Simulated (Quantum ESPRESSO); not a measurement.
# LiF (Fm-3m): phonons against volume, part 5 of 8

Wanted: mode Grüneisen parameters of LiF and a free-energy fit over volumes.

Experimental results on record:
- volume expansion coefficient 99.6 1e-6/K and heat capacity C_P per formula unit 42 J/mol/K near room temperature (given in “High-Throughput Prediction of Finite-Temperature Properties using the Quasi-Harmonic Approximation”, 2016, arXiv:1603.06924)
- volume expansion coefficient 106.5 1e-6/K near room temperature (given in “Descriptors for thermal expansion in solids”, 2017, arXiv:1701.03966)

Quantum ESPRESSO 7.5; DFT PBE, scalar-relativistic, plane waves, GBRV ultrasoft pseudopotentials.

So far. Step 4 (Ground state at this cell): On a basis chosen for the relaxed cell the pressure is 0.016 GPa, small enough for phonons. Step 5 (Zone-centre response): The Born charges sum to zero within 0.0034 e; the rest is removed before use. Acoustic frequencies in this log differ from zero by the error of the sum rule, which ph.x does not impose.

### 6. A displaced supercell

System of this step: LiF. The cell holds 54 atoms: 27 Li and 27 F. Its edges and angles: a = 8.624 Å, b = 8.624 Å, c = 8.624 Å, α = 60.0°, β = 60.0°, γ = 60.0°. It derives from LiF, repeated 3×3×3.

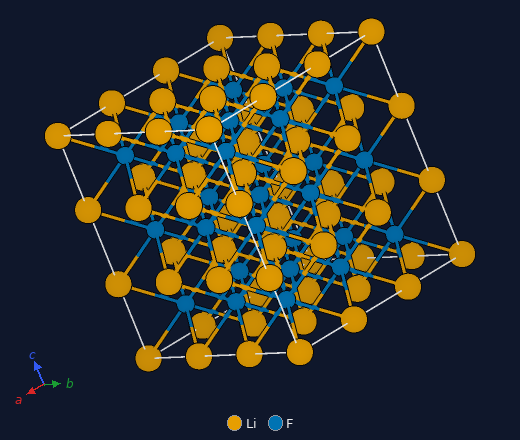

The cell of this step (lithium orange, fluorine blue). Bonds to atoms that aren't drawn are left out. Some periodic images of atoms are drawn too.

File disp-00002.in:

```
&CONTROL
  calculation = 'scf'
  prefix      = 'x'
  outdir      = './tmp'
  pseudo_dir  = './pseudo'
  tprnfor     = .true.
  disk_io     = 'none'
/
&SYSTEM
  ibrav       = 0
  nat         = 54
  ntyp        = 2
  ecutwfc     = 45.0
  ecutrho     = 270.0
  occupations = 'fixed'
  nbnd        = 137
/
&ELECTRONS
  conv_thr         = 1.0d-11
  mixing_beta      = 0.7
  electron_maxstep = 100
/
ATOMIC_SPECIES
 Li      6.9400  Li.upf
 F      18.9984  F.upf
CELL_PARAMETERS angstrom
     0.000000000    6.098342937    6.098342937
     6.098342937    0.000000000    6.098342937
     6.098342937    6.098342937    0.000000000
ATOMIC_POSITIONS crystal
 Li     0.000000000   0.000000000   0.000000000
 Li     0.333333333   0.000000000   0.000000000
 Li     0.666666667   0.000000000   0.000000000
 Li     0.000000000   0.333333333   0.000000000
 Li     0.333333333   0.333333333   0.000000000
 Li     0.666666667   0.333333333   0.000000000
 Li     0.000000000   0.666666667   0.000000000
 Li     0.333333333   0.666666667   0.000000000
 Li     0.666666667   0.666666667   0.000000000
 Li     0.000000000   0.000000000   0.333333333
 Li     0.333333333   0.000000000   0.333333333
 Li     0.666666667   0.000000000   0.333333333
 Li     0.000000000   0.333333333   0.333333333
 Li     0.333333333   0.333333333   0.333333333
 Li     0.666666667   0.333333333   0.333333333
 Li     0.000000000   0.666666667   0.333333333
 Li     0.333333333   0.666666667   0.333333333
 Li     0.666666667   0.666666667   0.333333333
 Li     0.000000000   0.000000000   0.666666667
 Li     0.333333333   0.000000000   0.666666667
 Li     0.666666667   0.000000000   0.666666667
 Li     0.000000000   0.333333333   0.666666667
 Li     0.333333333   0.333333333   0.666666667
 Li     0.666666667   0.333333333   0.666666667
 Li     0.000000000   0.666666667   0.666666667
 Li     0.333333333   0.666666667   0.666666667
 Li     0.666666667   0.666666667   0.666666667
 F      0.168985680   0.166666667   0.166666667
 F      0.500000000   0.166666667   0.166666667
 F      0.833333333   0.166666667   0.166666667
 F      0.166666667   0.500000000   0.166666667
 F      0.500000000   0.500000000   0.166666667
 F      0.833333333   0.500000000   0.166666667
 F      0.166666667   0.833333333   0.166666667
 F      0.500000000   0.833333333   0.166666667
 F      0.833333333   0.833333333   0.166666667
 F      0.166666667   0.166666667   0.500000000
 F      0.500000000   0.166666667   0.500000000
 F      0.833333333   0.166666667   0.500000000
 F      0.166666667   0.500000000   0.500000000
 F      0.500000000   0.500000000   0.500000000
 F      0.833333333   0.500000000   0.500000000
 F      0.166666667   0.833333333   0.500000000
 F      0.500000000   0.833333333   0.500000000
 F      0.833333333   0.833333333   0.500000000
 F      0.166666667   0.166666667   0.833333333
 F      0.500000000   0.166666667   0.833333333
 F      0.833333333   0.166666667   0.833333333
 F      0.166666667   0.500000000   0.833333333
 F      0.500000000   0.500000000   0.833333333
 F      0.833333333   0.500000000   0.833333333
 F      0.166666667   0.833333333   0.833333333
 F      0.500000000   0.833333333   0.833333333
 F      0.833333333   0.833333333   0.833333333
K_POINTS automatic
 3 3 3 0 0 0
```

On the command line:

```sh
$ OMP_NUM_THREADS=1 mpirun -n 2 pw.x -nk 2 -in disp-00002.in > disp-00002.out
```

The log of the run:

```text
[banner, memory and clock lines left out]
Program PWSCF v.7.5

     Message from routine setup:
     using ibrav=0 with symmetry is DISCOURAGED, use correct ibrav instead

     G-vector sticks info

     bravais-lattice index     =            0
     lattice parameter (alat)  =      16.2977  a.u.
     unit-cell volume          =    3060.9915 (a.u.)^3
     number of atoms/cell      =           54
     number of atomic types    =            2
     number of electrons       =       270.00
     number of Kohn-Sham states=          137
     kinetic-energy cutoff     =      45.0000  Ry
     charge density cutoff     =     270.0000  Ry
     scf convergence threshold =      1.0E-11
     mixing beta               =       0.7000
     number of iterations used =            8  plain     mixing
     Exchange-correlation=  SLA  PW   PBX  PBC
                           (   1   4   3   4   0   0   0)

     celldm(1)=  16.297677  celldm(2)=   0.000000  celldm(3)=   0.000000
     celldm(4)=   0.000000  celldm(5)=   0.000000  celldm(6)=   0.000000

     crystal axes: (cart. coord. in units of alat)
               a(1) = (   0.000000   0.707107   0.707107 )
               a(2) = (   0.707107   0.000000   0.707107 )
               a(3) = (   0.707107   0.707107   0.000000 )

     reciprocal axes: (cart. coord. in units 2 pi/alat)
               b(1) = ( -0.707107  0.707107  0.707107 )
               b(2) = (  0.707107 -0.707107  0.707107 )
               b(3) = (  0.707107  0.707107 -0.707107 )

     PseudoPot. # 1 for Li read from file:
     ./pseudo/Li.upf
     Pseudo is Ultrasoft, Zval =  3.0
     Using radial grid of  751 points,  5 beta functions with:
                l(1) =   0
                l(2) =   0
                l(3) =   0
                l(4) =   1
                l(5) =   1
     Q(r) pseudized with 10 coefficients,  rinner =    1.150   1.150   1.150

     PseudoPot. # 2 for F  read from file:
     ./pseudo/F.upf
     Pseudo is Ultrasoft, Zval =  7.0
     Using radial grid of  799 points,  4 beta functions with:
                l(1) =   0
                l(2) =   0
                l(3) =   1
                l(4) =   1
     Q(r) pseudized with  8 coefficients,  rinner =    0.950   0.950   0.950

     atomic species   valence    mass     pseudopotential
     Li                3.00     6.94000     Li( 1.00)
     F                 7.00    18.99840     F ( 1.00)

      4 Sym. Ops. (no inversion) found ( 2 have fractional translation)

   Cartesian axes

     site n.     atom                  positions (alat units)
         1        Li     tau(   1) = (   0.0000000   0.0000000   0.0000000  )
         2        Li     tau(   2) = (   0.0000000   0.2357023   0.2357023  )
         3        Li     tau(   3) = (   0.0000000   0.4714045   0.4714045  )
         4        Li     tau(   4) = (   0.2357023   0.0000000   0.2357023  )
         5        Li     tau(   5) = (   0.2357023   0.2357023   0.4714045  )
         6        Li     tau(   6) = (   0.2357023   0.4714045   0.7071068  )
         7        Li     tau(   7) = (   0.4714045   0.0000000   0.4714045  )
         8        Li     tau(   8) = (   0.4714045   0.2357023   0.7071068  )
         9        Li     tau(   9) = (   0.4714045   0.4714045   0.9428090  )
        10        Li     tau(  10) = (   0.2357023   0.2357023   0.0000000  )
        11        Li     tau(  11) = (   0.2357023   0.4714045   0.2357023  )
        12        Li     tau(  12) = (   0.2357023   0.7071068   0.4714045  )
        13        Li     tau(  13) = (   0.4714045   0.2357023   0.2357023  )
        14        Li     tau(  14) = (   0.4714045   0.4714045   0.4714045  )
        15        Li     tau(  15) = (   0.4714045   0.7071068   0.7071068  )
        16        Li     tau(  16) = (   0.7071068   0.2357023   0.4714045  )
[...]
20        Li     tau(  20) = (   0.4714045   0.7071068   0.2357023  )
        21        Li     tau(  21) = (   0.4714045   0.9428090   0.4714045  )
        22        Li     tau(  22) = (   0.7071068   0.4714045   0.2357023  )
        23        Li     tau(  23) = (   0.7071068   0.7071068   0.4714045  )
        24        Li     tau(  24) = (   0.7071068   0.9428090   0.7071068  )
        25        Li     tau(  25) = (   0.9428090   0.4714045   0.4714045  )
        26        Li     tau(  26) = (   0.9428090   0.7071068   0.7071068  )
        27        Li     tau(  27) = (   0.9428090   0.9428090   0.9428090  )
        28        F      tau(  28) = (   0.2357023   0.2373421   0.2373421  )
        29        F      tau(  29) = (   0.2357023   0.4714045   0.4714045  )
        30        F      tau(  30) = (   0.2357023   0.7071068   0.7071068  )
        31        F      tau(  31) = (   0.4714045   0.2357023   0.4714045  )
        32        F      tau(  32) = (   0.4714045   0.4714045   0.7071068  )
        33        F      tau(  33) = (   0.4714045   0.7071068   0.9428090  )
        34        F      tau(  34) = (   0.7071068   0.2357023   0.7071068  )
        35        F      tau(  35) = (   0.7071068   0.4714045   0.9428090  )
        36        F      tau(  36) = (   0.7071068   0.7071068   1.1785113  )
        37        F      tau(  37) = (   0.4714045   0.4714045   0.2357023  )
        38        F      tau(  38) = (   0.4714045   0.7071068   0.4714045  )
        39        F      tau(  39) = (   0.4714045   0.9428090   0.7071068  )
        40        F      tau(  40) = (   0.7071068   0.4714045   0.4714045  )
        41        F      tau(  41) = (   0.7071068   0.7071068   0.7071068  )
        42        F      tau(  42) = (   0.7071068   0.9428090   0.9428090  )
        43        F      tau(  43) = (   0.9428090   0.4714045   0.7071068  )
[...]
47        F      tau(  47) = (   0.7071068   0.9428090   0.4714045  )
        48        F      tau(  48) = (   0.7071068   1.1785113   0.7071068  )
        49        F      tau(  49) = (   0.9428090   0.7071068   0.4714045  )
        50        F      tau(  50) = (   0.9428090   0.9428090   0.7071068  )
        51        F      tau(  51) = (   0.9428090   1.1785113   0.9428090  )
        52        F      tau(  52) = (   1.1785113   0.7071068   0.7071068  )
        53        F      tau(  53) = (   1.1785113   0.9428090   0.9428090  )
        54        F      tau(  54) = (   1.1785113   1.1785113   1.1785113  )

     number of k points=     8
                       cart. coord. in units 2pi/alat
        k(    1) = (   0.0000000   0.0000000   0.0000000), wk =   0.0740741
        k(    2) = (   0.2357023   0.2357023  -0.2357023), wk =   0.2962963
        k(    3) = (   0.4714045   0.0000000  -0.0000000), wk =   0.1481481
[...]
ethr =  7.45E-06,  avg # of iterations =  2.0

     total energy              =   -1710.85620888 Ry
     estimated scf accuracy    <       0.00080867 Ry

     iteration #  5     ecut=    45.00 Ry     beta= 0.70
     Davidson diagonalization with overlap
     ethr =  3.00E-07,  avg # of iterations =  4.8

     total energy              =   -1710.85665622 Ry
     estimated scf accuracy    <       0.00040116 Ry

     iteration #  6     ecut=    45.00 Ry     beta= 0.70
     Davidson diagonalization with overlap
     ethr =  1.49E-07,  avg # of iterations =  2.0

     total energy              =   -1710.85669486 Ry
     estimated scf accuracy    <       0.00002919 Ry

     iteration #  7     ecut=    45.00 Ry     beta= 0.70
     Davidson diagonalization with overlap
     ethr =  1.08E-08,  avg # of iterations =  3.1

     total energy              =   -1710.85670360 Ry
     estimated scf accuracy    <       0.00000017 Ry

     iteration #  8     ecut=    45.00 Ry     beta= 0.70
     Davidson diagonalization with overlap
     ethr =  6.39E-11,  avg # of iterations =  5.0

     total energy              =   -1710.85670405 Ry
     estimated scf accuracy    <       0.00000075 Ry

     iteration #  9     ecut=    45.00 Ry     beta= 0.70
     Davidson diagonalization with overlap
     ethr =  6.39E-11,  avg # of iterations =  2.0

     total energy              =   -1710.85670402 Ry
     estimated scf accuracy    <       0.00000020 Ry

     iteration # 10     ecut=    45.00 Ry     beta= 0.70
     Davidson diagonalization with overlap
     ethr =  6.39E-11,  avg # of iterations =  2.0

     total energy              =   -1710.85670403 Ry
     estimated scf accuracy    <       0.00000002 Ry

     iteration # 11     ecut=    45.00 Ry     beta= 0.70
     Davidson diagonalization with overlap
     ethr =  7.11E-12,  avg # of iterations =  2.8

     total energy              =   -1710.85670403 Ry
     estimated scf accuracy    <          3.8E-11 Ry

     iteration # 12     ecut=    45.00 Ry     beta= 0.70
     Davidson diagonalization with overlap
     ethr =  1.00E-13,  avg # of iterations =  5.0

     total energy              =   -1710.85670403 Ry
     estimated scf accuracy    <          2.1E-10 Ry

     iteration # 13     ecut=    45.00 Ry     beta= 0.70
     Davidson diagonalization with overlap
     ethr =  1.00E-13,  avg # of iterations =  1.0

     total energy              =   -1710.85670403 Ry
     estimated scf accuracy    <          6.3E-11 Ry

     iteration # 14     ecut=    45.00 Ry     beta= 0.70
     Davidson diagonalization with overlap
     ethr =  1.00E-13,  avg # of iterations =  2.0

     total energy              =   -1710.85670403 Ry
     estimated scf accuracy    <          1.6E-11 Ry

     iteration # 15     ecut=    45.00 Ry     beta= 0.70
     Davidson diagonalization with overlap
     ethr =  1.00E-13,  avg # of iterations =  1.0

     End of self-consistent calculation

          k = 0.0000 0.0000 0.0000 ( 15593 PWs)   bands (ev):

   -40.2879 -40.2594 -40.2583 -40.2493 -40.2473 -40.2471 -40.2470 -40.2453
   -40.2433 -40.2388 -40.2384 -40.2368 -40.2362 -40.2339 -40.2336 -40.2294
   -40.2266 -40.2249 -40.2236 -40.2234 -40.2232 -40.2231 -40.2229 -40.2222
   -40.2210 -40.2096 -40.2056 -19.2431 -18.9454 -18.9453 -18.9416 -18.9416
   -18.9414 -18.9414 -18.9378 -18.9377 -18.7847 -18.7844 -18.7825 -18.7822
   -18.7802 -18.7801 -18.6752 -18.6728 -18.6726 -18.6712 -18.6702 -18.6688
   -18.6687 -18.6672 -18.6658 -18.6648 -18.6646 -18.6615  -1.4704  -1.4694
    -1.4688  -1.4687  -1.4682  -1.4672  -1.4090  -1.4081  -1.4075  -1.4075
    -1.4069  -1.4058  -1.4058  -1.4047  -1.4041  -1.4039  -1.4035  -1.4025
    -1.2514  -1.2512  -1.2488  -1.2488  -1.2487  -1.2487  -1.2465  -1.2462
    -1.0757  -1.0756  -1.0729  -1.0725  -1.0720  -1.0715  -1.0715  -1.0710
    -1.0705  -1.0702  -1.0673  -1.0673  -0.0755  -0.0755  -0.0748  -0.0748
    -0.0733  -0.0732  -0.0732  -0.0732  -0.0717  -0.0715  -0.0709  -0.0708
     0.1037   0.1045   0.1072   0.1079   0.1079   0.1081   0.1082   0.1083
     0.1084   0.1092   0.1119   0.1125   0.4815   0.4820   0.4822   0.4826
     0.4829   0.4829   0.4853   0.4853   0.4854   0.4854   0.4879   0.4880
[...]
11.1346

          k = 0.2357 0.2357-0.2357 ( 15565 PWs)   bands (ev):

[...]
10.5858

          k = 0.4714 0.0000-0.0000 ( 15604 PWs)   bands (ev):

[...]
11.1378

          k =-0.0000-0.4714 0.4714 ( 15612 PWs)   bands (ev):

[...]
10.6875

          k = 0.2357 0.2357 0.2357 ( 15565 PWs)   bands (ev):

[...]
10.5859

          k =-0.0000 0.4714 0.0000 ( 15604 PWs)   bands (ev):

[...]
11.1431

          k =-0.4714-0.0000-0.4714 ( 15612 PWs)   bands (ev):

[...]
10.6838

          k = 0.0000 0.4714 0.4714 ( 15612 PWs)   bands (ev):

[...]
-1.2384  -1.2383  -1.2383  -1.1310  -1.1310  -1.0388  -0.7165  -0.7164
    -0.6702  -0.6700  -0.6700  -0.6699  -0.5306  -0.5306  -0.4438  -0.3668
    -0.3540  -0.3536  -0.3535  -0.3533  -0.2672  -0.2666  -0.2510  -0.2269
    -0.2263  -0.2184  -0.2180  -0.2180  -0.2176  -0.1956  -0.1953  -0.0815
    -0.0814  -0.0690   0.0061   0.0061   0.0061   0.0061   0.0692   0.0693
     0.0859   0.0860   0.1060   0.1062   0.2494   0.2495   0.2495   0.2499
     0.3409   0.3409   0.3411   0.3412   0.3775   0.3777   0.4018   0.4216
     0.4220   0.4377   0.4380   0.4752   0.4752   0.4964   0.6447  10.3559
    10.6877

     highest occupied, lowest unoccupied level (ev):     0.6513    9.4748

!    total energy              =   -1710.85670403 Ry
     estimated scf accuracy    <          6.1E-12 Ry

     The total energy is the sum of the following terms:
     one-electron contribution =    -745.20645794 Ry
     hartree contribution      =     478.68090482 Ry
     xc contribution           =    -348.94601287 Ry
     ewald contribution        =   -1095.38513804 Ry

     convergence has been achieved in  15 iterations

     Forces acting on atoms (cartesian axes, Ry/au):

     atom    1 type  1   force =    -0.00016387   -0.00010105   -0.00010105
     atom    2 type  1   force =    -0.00000160    0.00033119    0.00033119
     atom    3 type  1   force =     0.00016710   -0.00010063   -0.00010063
     atom    4 type  1   force =    -0.00000000    0.00003869    0.00033022
     atom    5 type  1   force =    -0.00000000    0.00033173    0.00009728
     atom    6 type  1   force =    -0.00000000   -0.00015848   -0.00016087
     atom    7 type  1   force =     0.00000101    0.00006434    0.00006492
     atom    8 type  1   force =    -0.00009325    0.00000500   -0.00006676
     atom    9 type  1   force =     0.00009260   -0.00006672    0.00000435
     atom   10 type  1   force =     0.00000000    0.00033022    0.00003869
     atom   11 type  1   force =    -0.00000000    0.00009728    0.00033173
     atom   12 type  1   force =    -0.00000000   -0.00016087   -0.00015848
     atom   13 type  1   force =     0.00000160    0.00033119    0.00033119
     atom   14 type  1   force =    -0.00016710   -0.00010063   -0.00010063
     atom   15 type  1   force =     0.00016387   -0.00010105   -0.00010105
     atom   16 type  1   force =    -0.00009260    0.00000435   -0.00006672
[...]
atom   47 type  2   force =    -0.00038618   -0.00012044    0.00025943
     atom   48 type  2   force =    -0.00000087    0.00005535    0.00005611
     atom   49 type  2   force =     0.00000000   -0.00012214   -0.00012802
     atom   50 type  2   force =     0.00000000   -0.00001088    0.00011650
     atom   51 type  2   force =     0.00000000    0.00011570   -0.00000956
     atom   52 type  2   force =     0.00004984    0.00000539    0.00000539
     atom   53 type  2   force =     0.00000068   -0.00001022   -0.00001022
     atom   54 type  2   force =    -0.00005054    0.00000567    0.00000567

     Total force =     0.004530     Total SCF correction =     0.000000
     Message from routine punch:
     Nothing written, as per user request (disk_io='none')
```

Elapsed: 12 min, on 2 MPI ranks of Arm Neoverse V1, shared host.

Numbers from this step:

| Property | Result |
| --- | --- |
| gap on the k-mesh | 8.823 eV |

Force (size) by element, in eV/Å:

```
element  atoms   mean  spread (r.m.s.)  least  largest
     Li     27  0.005            0.003  0.001    0.012
      F     27  0.010            0.019  0.000    0.101
```

The atoms with the largest values:

| atom | x, y, z (Å) | force (eV/Å) |
| --- | --- | --- |
| F28 | 2.03, 2.05, 2.05 | 0.000, -0.072, -0.072 |
| F29 | 2.03, 4.07, 4.07 | 0.000, 0.017, 0.017 |
| F30 | 2.03, 6.10, 6.10 | 0.000, 0.016, 0.016 |
| F31 | 4.07, 2.03, 4.07 | 0.010, -0.003, 0.007 |
| F37 | 4.07, 4.07, 2.03 | 0.010, 0.007, -0.003 |
| F47 | 6.10, 8.13, 4.07 | -0.010, -0.003, 0.007 |
| F35 | 6.10, 4.07, 8.13 | -0.010, 0.007, -0.003 |
| F34 | 6.10, 2.03, 6.10 | 0.010, -0.003, 0.007 |

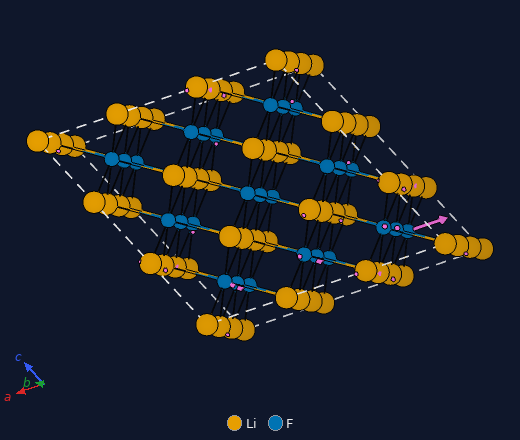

Force as arrows, the longest 0.101 eV/Å. Bonds to atoms that aren't drawn are left out. Some periodic images of atoms are drawn too.

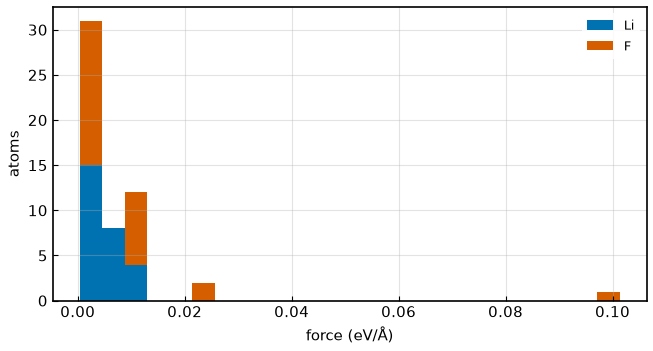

Force as a stacked histogram.

At this level the gap is 8.82 eV on the k-mesh of the self-consistent run, which can miss the band edges.

### 7. Forces on a displaced cell

One atom (for the harmonic constants) or a pair of atoms (for the cubic ones) is moved by a few hundredths of an ångström; the forces on all atoms give a column of force constants. The threshold is tight because the forces are small.

disp-00001.in, as its differences from disp-00002.in of step 6:

```diff
@@ -30,3 +30,3 @@
 ATOMIC_POSITIONS crystal
- Li     0.000000000   0.000000000   0.000000000
+ Li     0.002319013   0.000000000   0.000000000
  Li     0.333333333   0.000000000   0.000000000
@@ -57,3 +57,3 @@
  Li     0.666666667   0.666666667   0.666666667
- F      0.168985680   0.166666667   0.166666667
+ F      0.166666667   0.166666667   0.166666667
  F      0.500000000   0.166666667   0.166666667
```

On the command line:

```sh
$ OMP_NUM_THREADS=1 mpirun -n 2 pw.x -nk 2 -in disp-00001.in > disp-00001.out
```

The log of the run:

```text
[banner, memory and clock lines left out]
Program PWSCF v.7.5

     Message from routine setup:
     using ibrav=0 with symmetry is DISCOURAGED, use correct ibrav instead

     G-vector sticks info

     bravais-lattice index     =            0
     lattice parameter (alat)  =      16.2977  a.u.
     unit-cell volume          =    3060.9915 (a.u.)^3
     number of atoms/cell      =           54
     number of atomic types    =            2
     number of electrons       =       270.00
[...]
atom    1 type  1   force =    -0.00000000   -0.00191370   -0.00191370
     atom    2 type  1   force =     0.00000000    0.00046019    0.00046019
     atom    3 type  1   force =    -0.00000000    0.00044959    0.00044959
[...]
atom   53 type  2   force =     0.00016686   -0.00010111   -0.00010111
     atom   54 type  2   force =    -0.00016411   -0.00010046   -0.00010046

     Total force =     0.003344     Total SCF correction =     0.000000
     Message from routine punch:
     Nothing written, as per user request (disk_io='none')
[key lines of the parts left out:]
!    total energy              =   -1710.85672735 Ry
convergence has been achieved in  15 iterations
```

Wall time 12 min (2 MPI ranks).

[end of part 5 of 8]

[Logs are printed without paths, hosts, clocks, repeated set-up lines and the standing remarks that a program may print on its own settings, such as how far it seeks lower states.]

[Hosts, paths, dates, database ids (printed as entryN), source tags and the programs' standing remarks are cut or masked in the printed files.]

[A step with changed settings may run another functional than the one named; its input shows which.]

[Of the runs on displaced cells, only some may be shown.]
